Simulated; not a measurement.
# CeO2 (Fm-3m): from the cell to its phonons

Wanted: phonon frequencies of CeO2 (Fm-3m) and what follows from them.

Main program and level: unnamed code; DFT PBEsol+U, scalar-relativistic, plane waves, PAW.

Experimental background.

For CeO2, cubic fluorite (NIST standard powder, 100 micrometre thin sample, 25 keV beam), “New synchrotron powder diffraction facility for long-duration experiments” (2017, pmc:5294393) gives, by synchrotron X-ray powder diffraction, refinement: lattice constant a (cubic a, average of weekly measurements over 17 weeks) 5.41168 ± 2e-05 Å [Average of repeated refinements on a certified reference powder (certified a = 5.41165 …].

“Probing individual layers in functional oxide multilayers by wavelength-dependent Raman scattering” (2012, arxiv:1205.3334) reports for CeO2, fluorite, by Raman scattering (strain-free reference powder, 300 K): Raman mode (F2g) about 465 cm⁻¹.

## (1) The structure

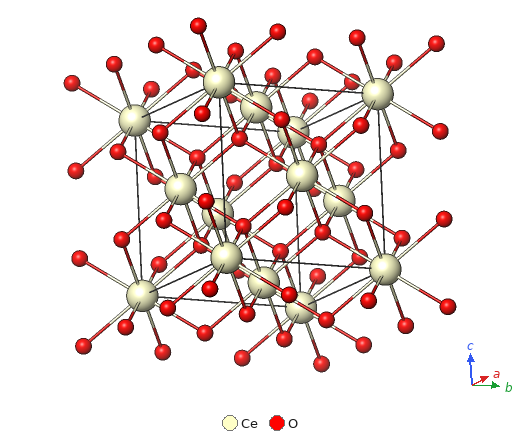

Start, viewed from a free direction; cerium light yellow, oxygen red. This picture shows the conventional cell, with its axes. Some periodic images of atoms are drawn too.

## (2) Relaxation

Harmonic phonons are second derivatives at a point where the forces vanish, and they are wanted at zero stress, so atoms and cell are relaxed first.

Input file input.yaml:

```yaml
crystal:
  lattice:
    - [0.0, 2.70365, 2.70365]
    - [2.70365, 0.0, 2.70365]
    - [2.70365, 2.70365, 0.0]
  atoms:
    - { symbol: Ce, position: [0.0, 0.0, 0.0] }
    - { symbol: O, position: [0.25, 0.25, 0.25] }
    - { symbol: O, position: [0.75, 0.75, 0.75] }
kpoints:
  mp_grid: { grid: [8, 8, 8] }
hamiltonian:
  xc: pbesol
  hubbard: { sites: [{ species: Ce, l: f, u_eff: 5.0 }] }
scf:
  occupations: { method: gaussian, width: 0.02 }
output:
  forces: true
  stress: true
  eigenvalues: true
  write_density: true
  write_potential: true
  elf: true
  volumetric_format: npy
relax:
  adjacent_minimum: "off"
  f_tol: 0.005
  max_steps: 80
  cell: { stress_tol: 0.05 }
```

Run with:

```sh
$ dft run input.yaml --threads 4 --pin off --max-ram 7168MiB --backend cpu --events-out ev --progress --plain --runs-dir out
```

Numbers of over 12 decimals in the logs are rounded to 6 here.

Output:

```text
Ce: projections on atomic orbitals take those of the free atom [Kr 4d10] 4f1 5s2 5p6 5d1 6s2, of charge +0.00 (hamiltonian.pseudopotentials.projection_atoms); the dataset's partial waves leave at most 1.4e-5 of an orbital's norm unspanned inside its sphere
O: projections on atomic orbitals take those of the free atom [He] 2s2 2p4, of charge +0.00 (hamiltonian.pseudopotentials.projection_atoms); the dataset's partial waves leave at most 1.9e-8 of an orbital's norm unspanned inside its sphere
band count auto-derived: 22, from the close of a first SCF at 16 (N_el = 24.0; filled up to band 12; 16 by the electrons, moments and atoms)
Engine: dft, aarch64-unknown-linux-gnu
Pseudopotentials: kind: paw
Pseudopotential: Ce, paw, valence charge 12, recommended cutoff 420 eV (normal), Ce.paw
Pseudopotential: O, paw, valence charge 6, recommended cutoff 420 eV (normal), O.paw
Functional definition: PBEsol
  exchange = pbesol_x
  correlation = pbesol_c
Crystal: 3 atoms, lattice volume = 39.526 Å³
Basis set: ecut = 420 eV, 749 PW (Γ), exchange–correlation on 54×54×54 points (8 copies of the dense FFT grid, shifted against one another)
Bands: 16, of which v1, the nominal top of the filled ones, is band 12 counted from 1 (11 counted from 0)
Symmetry: 48 space group operations
Space group: Fm-3m (ITA 225), of the structure as read, at distance tolerance 3.4e-5 Å
k-points: 29 of 512
Non-local potential: Ce, projectors of the file, l = 0: 3, l = 1: 2, l = 2: 2, l = 3: 3
Non-local potential: O, projectors of the file, l = 0: 2, l = 1: 2, l = 2: 1
PAW form: soft (Blöchl's): semilocal exchange-correlation on the pseudo side does not see the compensation charge
PAW frozen core: Ce, regenerated for the run's functional, and the local potential with it (the file was generated under x = pbe(κ = 0.804, μ = 0.219515), c = pbe(β = 0.066725))
PAW frozen core: O, regenerated for the run's functional, and the local potential with it (the file was generated under x = pbe(κ = 0.804, μ = 0.219515), c = pbe(β = 0.066725))
PAW one-centre angular grid: Ce, 590 points (default); XC on 64 Gauss nodes
PAW one-centre angular grid: O, 110 points (default); XC on 64 Gauss nodes
Initial density: superposition of atomic densities (chi_scale 0.1, normalization cell, long waves kept (reshape's long-wave potential 0.00 eV rms))
Initial wavefunctions: pseudopotential atomic-orbital guess
Functional: x = pbesol(κ = 0.804, μ = 0.123457), c = pbesol(β = 0.046)
SCF iter   1: F=—  HF=-7614.080492 eV  |F-HF|=—  |Δ(HF+E_count)|=         —  Δρ=2.14e-1  dr2=1.05e1  ethr=3.10e-3  ⟨swp⟩=4.8  Hψ=2214  notcnv=0
preconditioner: auto → none  [insulator: Δε(μ)=5.644 eV  Ē_g=15.211 eV  σ=0.020 eV  W_gap=1.00  n_scr=14 (ndim 8)  ℏωp=27.7 eV  f_vac=0.002  D(μ)=0.00/eV (n_scr^D=0)  ε∞_Penn≈4.3]
SCF iter   2: F=—  HF=-7612.664942 eV  |F-HF|=—  |Δ(HF+E_count)|=    1.42e0  Δρ=2.92e-1  dr2=4.05e1  ethr=3.10e-3  ⟨swp⟩=6.1  Hψ=1735  notcnv=0  recentre
SCF iter   3: F=—  HF=-7611.866376 eV  |F-HF|=—  |Δ(HF+E_count)|=   7.99e-1  Δρ=1.48e-1  dr2=5.60e0  ethr=3.10e-3  ⟨swp⟩=5.7  Hψ=1987  notcnv=0
SCF iter   4: F=—  HF=-7610.484238 eV  |F-HF|=—  |Δ(HF+E_count)|=    1.38e0  Δρ=9.37e-2  dr2=1.63e0  ethr=3.10e-3  ⟨swp⟩=4.8  Hψ=1421  notcnv=0  defer=3
SCF iter   5: F=—  HF=-7610.262513 eV  |F-HF|=—  |Δ(HF+E_count)|=   2.22e-1  Δρ=7.78e-2  dr2=2.65e0  ethr=3.10e-3  ⟨swp⟩=6.3  Hψ=1497  notcnv=0  defer=4
SCF iter   6: F=—  HF=-7610.109340 eV  |F-HF|=—  |Δ(HF+E_count)|=   1.53e-1  Δρ=5.42e-2  dr2=1.30e0  ethr=3.10e-3  ⟨swp⟩=2.8  Hψ=817  notcnv=0  defer=2
SCF iter   7: F=—  HF=-7609.981692 eV  |F-HF|=—  |Δ(HF+E_count)|=   1.28e-1  Δρ=1.62e-2  dr2=1.19e-1  ethr=3.10e-3  ⟨swp⟩=3.9  Hψ=849  notcnv=0  defer=1
SCF iter   8: F=—  HF=-7609.968336 eV  |F-HF|=—  |Δ(HF+E_count)|=   1.34e-2  Δρ=9.93e-3  dr2=4.52e-2  ethr=4.95e-4  ⟨swp⟩=3.2  Hψ=760  notcnv=0
SCF iter   9: F=—  HF=-7609.962184 eV  |F-HF|=—  |Δ(HF+E_count)|=   6.15e-3  Δρ=4.00e-3  dr2=6.99e-3  ethr=1.88e-4  ⟨swp⟩=4.0  Hψ=813  notcnv=0  defer=1
SCF iter  10: F=—  HF=-7609.960991 eV  |F-HF|=—  |Δ(HF+E_count)|=   1.19e-3  Δρ=1.39e-3  dr2=8.24e-4  ethr=2.91e-5  ⟨swp⟩=4.3  Hψ=918  notcnv=0  defer=4
SCF iter  11: F=—  HF=-7609.960858 eV  |F-HF|=—  |Δ(HF+E_count)|=   1.33e-4  Δρ=2.74e-4  dr2=3.72e-5  ethr=3.43e-6  ⟨swp⟩=3.0  Hψ=863  notcnv=0  defer=2
SCF iter  12: F=—  HF=-7609.960851 eV  |F-HF|=—  |Δ(HF+E_count)|=   7.52e-6  Δρ=5.61e-5  dr2=1.50e-6  ethr=1.55e-7  ⟨swp⟩=2.5  Hψ=729  notcnv=0
SCF iter  13: F=-7609.960850 eV  HF=-7609.960850 eV  |F-HF|=5.03e-8  |Δ(HF+E_count)|=   1.89e-7  Δρ=1.05e-5  dr2=5.17e-8  ethr=4.17e-10  ⟨swp⟩=8.0  Hψ=3443  notcnv=0
SCF 1, on 16 bands, converged in 13 iterations: F = -7609.960850 eV; the run's SCF on all bands comes behind
  greatest PAW one-centre occupation: 0.993 electrons in one spin orbital (limit 2), on the Ce atom at site 0 (counted from 0), in its partial waves of l = 0
Bands: 22, of which v1, the nominal top of the filled ones, is band 12 counted from 1 (11 counted from 0)
Initial density: handed on by an earlier stage of this run
iter 1 solved again at ethr=7.25e-8 eV; its pass at ethr=3.10e-3 eV (dr2=1.74e-5 eV) is discarded
SCF iter   1: F=—  HF=-7609.960850 eV  |F-HF|=—  |Δ(HF+E_count)|=         —  Δρ=1.02e-5  dr2=4.98e-8  ethr=7.25e-8  ⟨swp⟩=3.1  Hψ=4844  notcnv=0
preconditioner: auto → none  [insulator: Δε(μ)=2.395 eV  Ē_g=12.210 eV  σ=0.020 eV  W_gap=1.00  n_scr=14 (ndim 8)  ℏωp=27.7 eV  f_vac=0.033  D(μ)=0.00/eV (n_scr^D=0)  ε∞_Penn≈6.1]
SCF iter   2: F=—  HF=-7609.960850 eV  |F-HF|=—  |Δ(HF+E_count)|=   1.18e-8  Δρ=2.11e-5  dr2=2.02e-7  ethr=2.07e-10  ⟨swp⟩=11.0  Hψ=4343  notcnv=0
SCF iter   3: F=-7609.960850 eV  HF=-7609.960850 eV  |F-HF|=1.20e-9  |Δ(HF+E_count)|=   2.96e-8  Δρ=1.94e-6  dr2=1.34e-9  ethr=2.07e-10  ⟨swp⟩=6.0  Hψ=3264  notcnv=0
SCF 2 converged in 3 iterations: F = -7609.960850 eV  dr2 = 1.34e-9
relax step   1: F+E_penalty+E_count = -7609.96085043 eV  Δ(F+E_penalty+E_count) = +0.000e0 eV  max|allowed force component| = 1.696e-17 eV/Å  Δτ_max = 0.0000 Å  P = +0.205 GPa  Ω = 39.526 Å³  (16 SCF iters, dr2 threshold 1.00e-7 eV, accepted)
Crystal: 3 atoms, lattice volume = 39.598 Å³
Initial wavefunctions: those handed on with the density
iter 1 solved again at ethr=3.28e-7 eV; its pass at ethr=3.10e-3 eV (dr2=7.87e-5 eV) is discarded
SCF iter   1: F=—  HF=-7609.960586 eV  |F-HF|=—  |Δ(HF+E_count)|=         —  Δρ=4.79e-4  dr2=8.13e-5  ethr=3.28e-7  ⟨swp⟩=2.0  Hψ=3317  notcnv=0
preconditioner: auto → none  [insulator: Δε(μ)=2.381 eV  Ē_g=12.194 eV  σ=0.020 eV  W_gap=1.00  n_scr=14 (ndim 8)  ℏωp=27.7 eV  f_vac=0.034  D(μ)=0.00/eV (n_scr^D=0)  ε∞_Penn≈6.2]
SCF iter   2: F=—  HF=-7609.960626 eV  |F-HF|=—  |Δ(HF+E_count)|=   4.01e-5  Δρ=8.63e-4  dr2=3.46e-4  ethr=3.28e-7  ⟨swp⟩=2.0  Hψ=1179  notcnv=0  recentre
SCF iter   3: F=—  HF=-7609.960574 eV  |F-HF|=—  |Δ(HF+E_count)|=   5.21e-5  Δρ=8.24e-5  dr2=1.63e-6  ethr=3.28e-7  ⟨swp⟩=2.2  Hψ=1075  notcnv=0
SCF iter   4: F=-7609.960574 eV  HF=-7609.960574 eV  |F-HF|=1.00e-8  |Δ(HF+E_count)|=   5.68e-8  Δρ=6.44e-6  dr2=7.37e-9  ethr=4.38e-10  ⟨swp⟩=7.4  Hψ=4140  notcnv=0
SCF 3 converged in 4 iterations: F = -7609.960574 eV  dr2 = 7.37e-9
relax step   2: F+E_penalty+E_count = -7609.96057376 eV  Δ(F+E_penalty+E_count) = +2.767e-4 eV  max|allowed force component| = 1.557e-16 eV/Å  Δτ_max = 0.0000 Å  P = -0.170 GPa  Ω = 39.598 Å³  energy of the carried Pulay correction = -2.846e-4 eV  (4 SCF iters, dr2 threshold 1.05e-7 eV, accepted)
Crystal: 3 atoms, lattice volume = 39.565 Å³
iter 1 solved again at ethr=6.73e-8 eV; its pass at ethr=3.10e-3 eV (dr2=1.61e-5 eV) is discarded
SCF iter   1: F=—  HF=-7609.960723 eV  |F-HF|=—  |Δ(HF+E_count)|=         —  Δρ=2.18e-4  dr2=1.67e-5  ethr=6.73e-8  ⟨swp⟩=2.0  Hψ=3304  notcnv=0
preconditioner: auto → none  [insulator: Δε(μ)=2.395 eV  Ē_g=12.206 eV  σ=0.020 eV  W_gap=1.00  n_scr=14 (ndim 8)  ℏωp=27.7 eV  f_vac=0.033  D(μ)=0.00/eV (n_scr^D=0)  ε∞_Penn≈6.1]
SCF iter   2: F=—  HF=-7609.960731 eV  |F-HF|=—  |Δ(HF+E_count)|=   8.11e-6  Δρ=3.91e-4  dr2=7.10e-5  ethr=6.73e-8  ⟨swp⟩=2.0  Hψ=970  notcnv=0  recentre
SCF iter   3: F=—  HF=-7609.960720 eV  |F-HF|=—  |Δ(HF+E_count)|=   1.07e-5  Δρ=3.18e-5  dr2=2.31e-7  ethr=6.73e-8  ⟨swp⟩=2.3  Hψ=905  notcnv=0
SCF iter   4: F=-7609.960720 eV  HF=-7609.960720 eV  |F-HF|=1.64e-9  |Δ(HF+E_count)|=   3.49e-8  Δρ=2.41e-6  dr2=1.31e-9  ethr=3.00e-10  ⟨swp⟩=9.3  Hψ=3945  notcnv=0
SCF 4 converged in 4 iterations: F = -7609.960720 eV  dr2 = 1.31e-9
relax step   3: F+E_penalty+E_count = -7609.96072001 eV  Δ(F+E_penalty+E_count) = -1.462e-4 eV  max|allowed force component| = 9.098e-17 eV/Å  Δτ_max = 0.0000 Å  P = +0.000 GPa  Ω = 39.565 Å³  energy of the carried Pulay correction = -1.556e-4 eV  (4 SCF iters, dr2 threshold 7.21e-8 eV, accepted)
Initial wavefunctions: pseudopotential atomic-orbital guess (no wavefunctions were taken with the density)
iter 1 solved again at ethr=6.91e-8 eV; its pass at ethr=3.10e-3 eV (dr2=1.66e-5 eV) is discarded
SCF iter   1: F=—  HF=-7609.960978 eV  |F-HF|=—  |Δ(HF+E_count)|=         —  Δρ=1.42e-5  dr2=1.28e-8  ethr=6.91e-8  ⟨swp⟩=3.3  Hψ=4847  notcnv=0
preconditioner: auto → none  [insulator: Δε(μ)=2.391 eV  Ē_g=12.204 eV  σ=0.020 eV  W_gap=1.00  n_scr=14 (ndim 8)  ℏωp=27.7 eV  f_vac=0.033  D(μ)=0.00/eV (n_scr^D=0)  ε∞_Penn≈6.1]
SCF iter   2: F=—  HF=-7609.960977 eV  |F-HF|=—  |Δ(HF+E_count)|=   1.07e-6  Δρ=8.60e-6  dr2=1.92e-8  ethr=5.32e-11  ⟨swp⟩=3.0  Hψ=1126  notcnv=0
SCF iter   3: F=—  HF=-7609.960977 eV  |F-HF|=—  |Δ(HF+E_count)|=   5.02e-9  Δρ=8.95e-6  dr2=2.84e-8  ethr=5.32e-11  ⟨swp⟩=2.1  Hψ=920  notcnv=0
SCF iter   4: F=—  HF=-7609.960977 eV  |F-HF|=—  |Δ(HF+E_count)|=   2.73e-9  Δρ=1.20e-6  dr2=1.74e-10  ethr=5.32e-11  ⟨swp⟩=2.4  Hψ=912  notcnv=0
SCF iter   5: F=-7609.960977 eV  HF=-7609.960977 eV  |F-HF|=0.00e0  |Δ(HF+E_count)|=  1.89e-10  Δρ=2.20e-7  dr2=9.27e-12  ethr=1.00e-12  ⟨swp⟩=4.7  Hψ=2863  notcnv=0
SCF 5 converged in 5 iterations: F = -7609.960977 eV  dr2 = 9.27e-12
relax step   4: F+E_penalty+E_count = -7609.96097740 eV  Δ(F+E_penalty+E_count) = -2.574e-4 eV  max|allowed force component| = 7.401e-17 eV/Å  Δτ_max = 0.0000 Å  P = +0.007 GPa  Ω = 39.565 Å³  stress off target by 7.04e-3 GPa  SCF on the basis re-selected at this cell (its energy is not comparable with the rows above)  (5 SCF iters)
basis re-selected at this cell: Δ(F+E_penalty+E_count) = -2.574e-4 eV, ΔP = +0.007 GPa vs the last step (what re-selecting the basis moved, of the pressure what is left beyond the Pulay correction that the steps carried, after the strain that the cell walked since its last selection, with what the two solves' SCF thresholds leave and, on support functions, any second-order correction that the steps lacked; it is no m [...]
SCF converged after 5 iterations
Free energy (F): -7609.960977 eV
Harris-Foulkes:  -7609.960977 eV  (|F-HF|=0.00e0)
Internal energy: -7609.960977 eV  (E = F + TS)
E sigma→0 (E₀):  -7609.960977 eV
Fermi energy:    12.611751 eV
--- Per-component energies (eV) ---
  E_band       = 27.106323
  E_kinetic    = 746.017293
  E_local      = -911.691769  (includes V_loc(G=0)·N_el)
  E_nonlocal   = 20.517372
  E_hartree    = 323.460410
  E_xc         = -379.854976
  E_vxc        = -449.879182  (∫ρ·V_xc dr)
  E_hubbard    = 1.673628  (on-site DFT+U / exact-exchange correction)
  E_vhub       = 1.537070  (the Hubbard potential's part of the band-sum identity)
  E_paw        = -5680.342874  (= ΣΔE_a)
  E_vpaw       = -26.320122  (= ΣTr[D̂ρ^β])
  E_aug_tail   = 0.004875  (compensation charges beyond the density's cutoff)
  E_ewald      = -1730.041807
  E_core_change = 0.296871  (= ΣΔE_core)
  E_smearing   = -0.000000  (= −TS)
  E_closure    = -0.000000  (closes the sum)
  Σ components = -7609.960977   (vs F -7609.960977, Δ=0.00e0)
--- Forces (eV/Å), atoms counted from 1 ---
  atom   1  Ce     0.00000000    -0.00000000     0.00000000
  atom   2  O     -0.00000000    -0.00000000    -0.00000000
  atom   3  O      0.00000000     0.00000000     0.00000000
  max |Σ_I F_I| component: 1.39e-17 eV/Å
--- Stress (GPa, compression-positive) ---
        0.007045      -0.000000      -0.000000
       -0.000000       0.007045      -0.000000
       -0.000000      -0.000000       0.007045
  P = ⅓ Tr σ = 0.0070 GPa (0.070 kbar)
--- Band table (eV; the first three rows and the last of 29) ---
  k-point 0: bands = [... 8 lower, 7.2938, 10.9412, 10.9412, 10.9412, 13.9052, 14.2280, 14.2280, 14.2280, ... 6 higher]
  k-point 1: bands = [... 8 lower, 7.7063, 10.7543, 10.8412, 10.8412, 13.9237, 14.2091, 14.2091, 14.2291, ... 6 higher]
  k-point 2: bands = [... 8 lower, 8.6838, 10.4073, 10.6694, 10.6694, 13.9740, 14.1445, 14.1445, 14.2318, ... 6 higher]
  k-point 28: bands = [... 8 lower, 10.2637, 10.2637, 10.6171, 10.7453, 13.8980, 14.0418, 14.0418, 14.2527, ... 6 higher]
Occupation matrices written to <dir>
--- Relaxed structure (3 steps of the walk, 3 accepted, 1 SCFs on fresh bases) ---
  F+E_penalty+E_count = -7609.96097740 eV   max|allowed force component| = 7.401e-17 eV/Å   (the final SCF, on the basis selected at the relaxed cell)
  cell:  # Å, volume = 39.5652 Å³
    - [0, 2.704547, 2.704547]
    - [2.704547, 0, 2.704547]
    - [2.704547, 2.704547, 0]
  atoms:
    - { symbol: Ce, position: [0, 0, 0] }
    - { symbol: O, position: [0.25, 0.25, 0.25] }
    - { symbol: O, position: [0.750000, 0.750000, 0.750000] }
```

Elapsed: 3.6 s, on 4 threads of Arm Neoverse V2, shared host; peak memory 0.36 GiB; 12 s of CPU time.

Little changed from the start: no atom moved by 0.005 Å and no cell edge by 0.1 %.

Numbers from this step:

```
pressure           : 0.007045 GPa
gap on the k-mesh  : 2.391 eV
volume per atom    : 13.19 Å³
direct gap on mesh : 2.551 eV
```

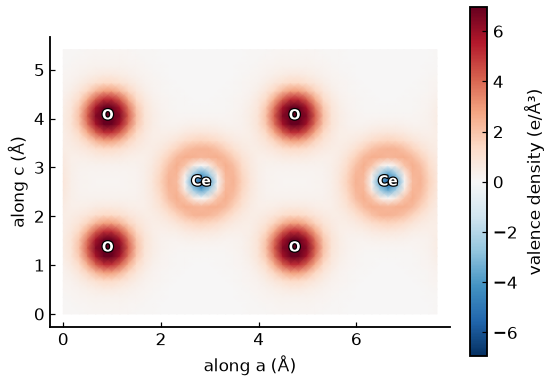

Valence density in the ac plane of a cell with a along [110], b along [-110] and c along [001] of the cube at fractional y = 0.000, with atoms of Ce and O within 0.2 Å of it. It is the smooth field of the valence electrons, not physical close to the nuclei. The map starts off the cell's origin, so that atoms lie inside it.

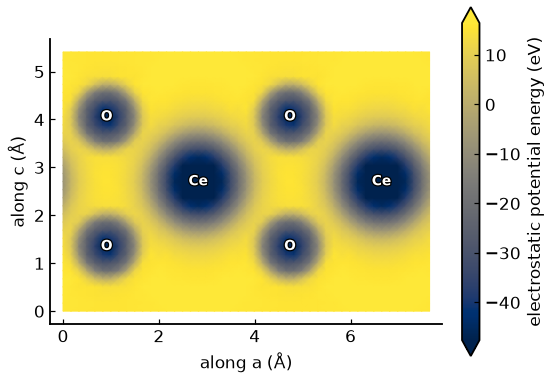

Electrostatic potential energy in the ac plane of a cell with a along [110], b along [-110] and c along [001] of the cube at fractional y = 0.000, with atoms of Ce and O within 0.2 Å of it. With pseudopotentials it is smooth inside the atoms' cores, unlike the true potential. The map starts off the cell's origin, so that atoms lie inside it.

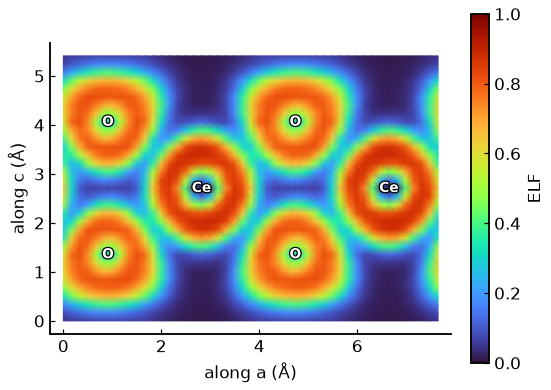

ELF in the ac plane of a cell with a along [110], b along [-110] and c along [001] of the cube at fractional y = 0.000, with atoms of Ce and O within 0.2 Å of it. It is the smooth field of the valence electrons, not physical close to the nuclei. The map starts off the cell's origin, so that atoms lie inside it.

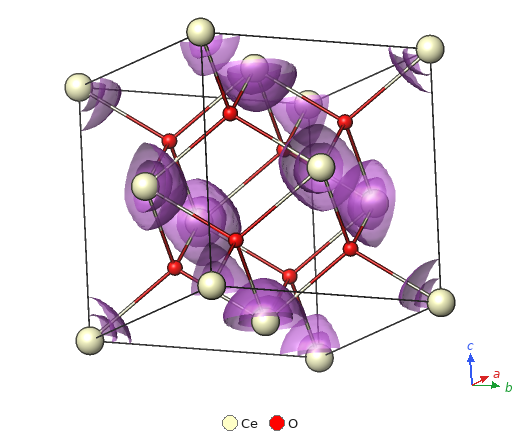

Surface of ELF = 0.82.

In this step the volume went from 13.18 to 13.19 Å³/atom.

## (3) Bringing the structure to rest

The relaxation is repeated from its end on the same settings, as a check that it has come to rest.

input.yaml, the sections that differ from step 2:

```yaml
crystal:
  lattice:
    - [0.0, 2.7045470875, 2.7045470875]
    - [2.7045470875, 0.0, 2.7045470875]
    - [2.7045470875, 2.7045470875, 0.0]
  atoms:
    - { symbol: Ce, position: [0.0, 0.0, 0.0] }
    - { symbol: O, position: [0.25, 0.25, 0.25] }
    - { symbol: O, position: [0.75, 0.75, 0.75] }
output:
  forces: true
  stress: true
  eigenvalues: true
# kpoints, hamiltonian, scf, relax: as in step 2
```

Output:

```text
[...]
Crystal: 3 atoms, lattice volume = 39.565 Å³
Basis set: ecut = 420 eV, 749 PW (Γ), exchange–correlation on 54×54×54 points (8 copies of the dense FFT grid, shifted against one another)
Bands: 16, of which v1, the nominal top of the filled ones, is band 12 counted from 1 (11 counted from 0)
Symmetry: 48 space group operations
[...]
k-points: 29 of 512
[...]
Occupation matrices written to <dir>
--- Relaxed structure (1 steps of the walk, 1 accepted, 1 SCFs on fresh bases) ---
[...]
cell:  # Å, volume = 39.5652 Å³
    - [0.0, 2.7045470875, 2.7045470875]
    - [2.7045470875, 0.0, 2.7045470875]
    - [2.7045470875, 2.7045470875, 0.0]
  atoms:
    - { symbol: Ce, position: [0.0, 0.0, 0.0] }
    - { symbol: O, position: [0.25, 0.25, 0.25] }
    - { symbol: O, position: [0.75, 0.75, 0.75] }
[key lines of the parts left out:]
SCF converged after 4 iterations
Free energy (F): -7609.960977 eV
Fermi energy:    12.611754 eV
P = ⅓ Tr σ = 0.0070 GPa (0.070 kbar)
```

It took 2.4 s on 4 threads; peak memory 0.35 GiB.

Little changed from the start: no atom moved by 0.005 Å and no cell edge by 0.1 %.

In this step the volume went from 13.19 to 13.19 Å³/atom.

## (4) Tight relaxation

Phonons need a cell at rest on their own settings, so the relaxation is repeated with tight tolerances on forces and stress on the k mesh and occupations of the first response run.

input.yaml: that of step 3 with these lines changed.

```diff
@@ -15,3 +15,3 @@
 scf:
-  occupations: { method: gaussian, width: 0.02 }
+  occupations: { method: fixed }
 output:
@@ -22,4 +22,4 @@
   adjacent_minimum: "off"
-  f_tol: 0.005
-  max_steps: 80
-  cell: { stress_tol: 0.05 }
+  f_tol: 0.001
+  max_steps: 60
+  cell: { stress_tol: 0.01 }
```

Output:

```text
[...]
Crystal: 3 atoms, lattice volume = 39.565 Å³
Basis set: ecut = 420 eV, 749 PW (Γ), exchange–correlation on 54×54×54 points (8 copies of the dense FFT grid, shifted against one another)
Bands: 16, of which v1, the nominal top of the filled ones, is band 12 counted from 1 (11 counted from 0)
Symmetry: 48 space group operations
[...]
k-points: 29 of 512
[...]
Occupation matrices written to <dir>
--- Relaxed structure (1 steps of the walk, 1 accepted, 1 SCFs on fresh bases) ---
[...]
cell:  # Å, volume = 39.5652 Å³
    - [0.0, 2.7045470875, 2.7045470875]
    - [2.7045470875, 0.0, 2.7045470875]
    - [2.7045470875, 2.7045470875, 0.0]
  atoms:
    - { symbol: Ce, position: [0.0, 0.0, 0.0] }
    - { symbol: O, position: [0.25, 0.25, 0.25] }
    - { symbol: O, position: [0.75, 0.75, 0.75] }
[key lines of the parts left out:]
SCF converged after 6 iterations
Free energy (F): -7609.960977 eV
Fermi energy:    11.415969 eV
P = ⅓ Tr σ = 0.0070 GPa (0.070 kbar)
```

The job ended after 1.9 s (4 threads; peak memory 0.34 GiB; 6 s of CPU time).

Little changed from the start: no atom moved by 0.005 Å and no cell edge by 0.1 %.

Numbers from this step:

| Property | Result |
| --- | --- |
| pressure | 0.007036 GPa |

The forces vanish by symmetry and the pressure is 0.007 GPa, within the tolerances set. The cell now holds 13.19 Å³/atom.

[end of part 1 of 2]

[Logs are printed without paths, hosts, clocks, repeated set-up lines and the standing remarks that a program may print on its own settings, such as how far it seeks lower states.]

[Hosts, paths, dates, database ids (printed as entryN), source tags and the programs' standing remarks are cut or masked in the printed files.]
